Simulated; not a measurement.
# V_O (site 2) in B2O3 (Cmc2_1): charge-transition levels and formation energies, part 2 of 2

Charge states of V_O (site 2) in B2O3 (Cmc2_1), set against the band edges. Model: a cell of 40 host atoms with 1 O taken out.

Place-levels on HSE06 runs: charge-transition levels and formation energies with image-charge correction and potential alignment at the atomic sites.

So far. Step 8 (Levels against the band edges, PBEsol, a 3×3×3 …): Under PBEsol the gap is 8.42 eV, (+2/+1) 2.61, (+1/0) 2.06 eV; the steps are inverted, so the lowest state changes at (+2/0) 2.34 eV; the stage before (PBEsol, at other k-points) gave a gap of 8.42 eV and levels within 0.00 eV of these.

## (10) Levels against the band edges, HSE06

A charged cell interacts with its images and the background, and its potential has another zero than the host's. place-levels removes the first by a point-charge model, screened by the static dielectric constant since the ions have relaxed around the charge, and the second by comparing potentials at atoms far from the defect.

The host is a run of the defect-free crystal in the same cutoffs, grids and k-points, so that basis and sampling errors cancel in part in the differences. The host is run in a cell of 20 atoms on a matching mesh. Its band edges are searched through the zone by a band path, so the gap is smaller than, or equal to, that on the mesh. Chemical potentials are energies per atom of O (O2 molecule), run with the same functional and cutoff.

Contents of levels.hyb.yaml:

```yaml
host:
  run: host.hyb.run
states: [q0.hyb.run, qp1_M1.hyb.run, qp2.hyb.run]
geometry_from:
  q0.hyb.run: q0.relax.run
  qp1_M1.hyb.run: qp1_M1.relax.run
  qp2.hyb.run: qp2.relax.run
  host.hyb.run: host.relax.run
chemical_potentials:
  O:
    energy: -564.676429
    dataset: "<sha256 of the dataset>"
```

Command:

```sh
$ dft place-levels levels.hyb.yaml -- --threads 4 --pin off --max-ram 9420MiB
```

Numbers of over 12 decimals in the logs are rounded to 6 here.

Log:

```text
[... repeated set-up lines and file paths are left out, and long positions are rounded to six places ...]
[...]
formation energy of charge +2: -0.187 eV with the Fermi level at the valence edge
formation energy of charge +1: +3.653 eV with the Fermi level at the valence edge
formation energy of charge 0: +6.923 eV with the Fermi level at the valence edge
  edges by hse06, gap 10.609 eV; the host is sampled to repeats of 6.20 Å
  the defect's cells are sampled to repeats of 6.20 Å, like sampling
  charge +2: -15591.4955 eV with its correction of +0.806 eV, at epsilon [6.32, 6.24, 6.26], aligned at sites: -0.5554 eV, mean over 23 atomic sites at or beyond 3.10 Å from the host's site at [0.3710, 0.7105, 0.4986] by the defect at [0.3708, 0.7105, [...]
[...]
charge 0: +0.000 eV for its dipole among its images, +0.000 omitted
  of the host: (host) hybrid's levels can ripple along a path where its exchange mesh is coarse, and an extremum then takes the crest, of which none of its warnings tells: converge the edges in the exchange mesh (kpoints.mp_grid)
  of states[2] (qp2.hyb.run): how wide its charge is, is not read beside other atoms or cores, and a band state would take no correction. [...]
  of states[1] (qp1_M1.hyb.run): how wide its charge is, is not read beside other atoms or cores, and a band state would take no correction. [...]
  of states[0] (q0.hyb.run): its only k-point is the zone centre, where a defect's energies can be off by tenths of an eV or more: see "From the zone centre to a mesh" in the quickstart; [...]
```

It took 0.2 s on 4 threads of Arm Neoverse V1, shared host.

Under HSE06 the gap is 10.61 eV, (+2/+1) 3.84, (+1/0) 3.27 eV; the steps are inverted, so the lowest state changes at (+2/0) 3.56 eV.

Levels between the charges placed, in eV above the valence top:

|  | gap (eV) | (+2/+1) | (+1/0) |
| --- | --- | --- | --- |
| HSE06 | 10.61 | 3.84 | 3.27 |

Corrections by state:

| charge | moment (μB) | image terms and alignment (eV) | band filling (eV) | ε used | over the lowest of its charge, as the program ranks them, band filling apart (eV) |
| --- | --- | --- | --- | --- | --- |
| +2 | 0.0 | 0.806 | - | principal values (6.24, 6.26, 6.32) | 0.000 |
| +1 | 1.0 | 0.016 | - | principal values (6.24, 6.26, 6.32) | 0.000 |
| 0 | 0.0 | 0.000 | - | - | 0.000 |

From the program's caveats on the states, each cut to its opening words:

- charge +2, +1 (1 μB): how wide its charge is, is not read beside other atoms or cores, and a band state would take no correction
- charge +2, +1 (1 μB), 0: its only k-point is the zone centre, where a defect's energies can be off by tenths of an eV or more
- charge +2: its displacements don't fall off away from the defect: farther atoms stand 0.032 Å off the host's places
- charge +1 (1 μB): its displacements don't fall off away from the defect: farther atoms stand 0.014 Å off the host's places
- charge +1 (1 μB): flagged: stability check not made
- charge 0: its sublattices stand up to 0.0358 Å off the host's, which by the two runs' forces adds about -0.03 eV to its energy against the host's, and moves the band [...]

Chemical potentials of the elements' reference phases, run alike. Formation energies (elemental references), with the Fermi level at the valence top and at the conduction bottom (gap 10.61 eV):

| charge | at valence top (eV) | at conduction bottom (eV) | correction included (eV) |
| --- | --- | --- | --- |
| +2 | -0.19 | 21.03 | 0.81 |
| +1 | 3.65 | 14.26 | 0.02 |
| 0 | 6.92 | 6.92 | 0.00 |

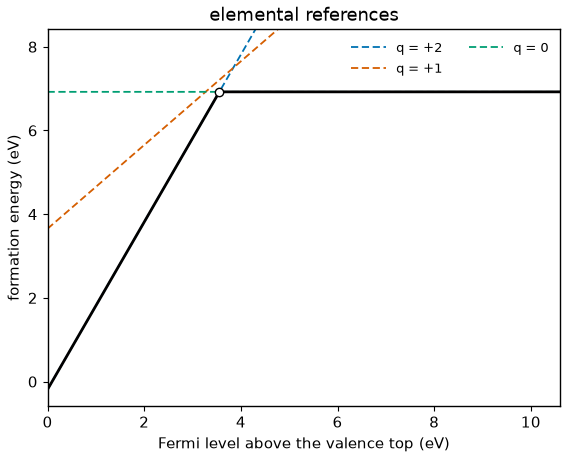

Formation energy against Fermi level; the thick line follows the lowest charge state and circles mark the transition levels.

## (11) The ladder

Levels between neighbouring charges, in eV above each run's own valence top:

|  | gap (eV) | (+2/+1) | (+1/0) | CPU time a state at this stage (restarts are quicker than cold starts) |
| --- | --- | --- | --- | --- |
| PBEsol, zone centre alone (relaxations) | 8.41 | 2.46 | 1.85 | 42 s |
| PBEsol, (¼, ¼, ¼) | 8.41 | 2.56 | 1.97 | 22 s |
| PBEsol, 2×2×2 shifted mesh | 8.42 | 2.61 | 2.06 | 51 s |
| PBEsol, 2×2×2 Γ-centred mesh | 8.42 | 2.61 | 2.06 | 44 s |
| PBEsol, 3×3×3 Γ-centred mesh | 8.42 | 2.61 | 2.06 | 2.7 min |
| HSE06 on PBEsol structures, zone centre alone | 10.61 | 3.84 | 3.27 | 1.7 min |

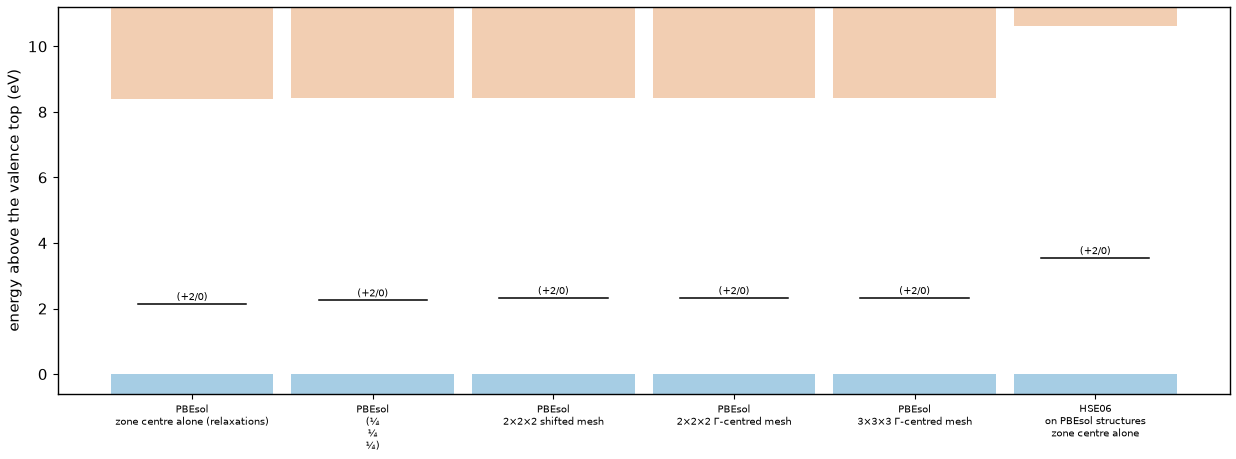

Levels between stable charges at each rung, each against its own band edges (shaded).

## (12) Results

```
gap of the host                                                             : 10.61 eV (HSE06)
level (plus 2/plus 1)                                                       : 3.84 eV above the valence top, not a change between lowest states
level (plus 1/0)                                                            : 3.27 eV above the valence top, not a change between lowest states
level (plus 2/0)                                                            : 3.56 eV above the valence top
lowest of the charges placed, just above the valence top (0.02 eV)          : +2
lowest of the charges placed, just below the conduction bottom (0.02 eV)    : 0
lowest formation energy at mid-gap of the charges run, elemental references : 6.92 eV
```

**Reading.** Of the charges placed (0, +1 and +2), the lowest changes at 3.56 eV (+2/0) above the valence top, in a gap of 10.61 eV. (+2/0) passes over charge +1, which lies 0.28 eV above the two there; a lower structure or spin state of it, if missed, would change that. Charges above +2 and below 0 were not placed, so these runs say nothing of levels that involve them. States placed: +2 at 0 μB; +1 at 1 μB; 0 at 0 μB. Other spin states or structures, where not listed, weren't placed. Under PBEsol, the change of sampling (one point at (¼, ¼, ¼) against a 3×3×3 Γ-centred mesh) moves a level by 0.09 eV, which is the scale of doubt on levels at the coarser sampling. Under PBEsol, the change of sampling (one point at (¼, ¼, ¼) against a 2×2×2 Γ-centred mesh) moves a level by 0.09 eV, which is the scale of doubt on levels at the coarser sampling. Under PBEsol, the change of sampling (one point at (¼, ¼, ¼) against a 2×2×2 shifted mesh) moves a level by 0.09 eV, which is the scale of doubt on levels at the coarser sampling. Under PBEsol, the change of sampling (the zone centre alone against a 3×3×3 Γ-centred mesh) moves a level by 0.21 eV, which is the scale of doubt on levels at the coarser sampling. Under PBEsol, the change of sampling (the zone centre alone against a 2×2×2 Γ-centred mesh) moves a level by 0.21 eV, which is the scale of doubt on levels at the coarser sampling. Under PBEsol, the change of sampling (the zone centre alone against a 2×2×2 shifted mesh) moves a level by 0.21 eV, which is the scale of doubt on levels at the coarser sampling. Levels were also placed, and are left out here, under PBEsol at 1x1x1 Gamma-centred, since its corrections are too large to trust. Limits: sampling at the zone centre alone can move energies of charged and open-shell states by tenths of an eV or more in cells of this size; the images are only 6.2 Å apart; where a gas molecule sets a chemical potential or the host's formation energy, its binding is uncorrected; the structures are those of PBEsol; force components of up to 0.28 eV/Å remain in a run at the final settings.

[Logs are printed without paths, hosts, clocks, repeated set-up lines and the standing remarks that a program may print on its own settings, such as how far it seeks lower states.]

[Hosts, paths, dates, database ids (printed as entryN), source tags and the programs' standing remarks are cut or masked in the printed files.]

[Where a table of states has a column of steps, it counts the stored structures, which are thinned; the runs took as many ionic steps or more.]

[A defect's name tells the site on which it was built; relaxed atoms can leave that site.]

[For some hosts the program warned that the k-mesh of the response run may be too coarse for force constants and the static dielectric constant; such warnings are not shown here.]
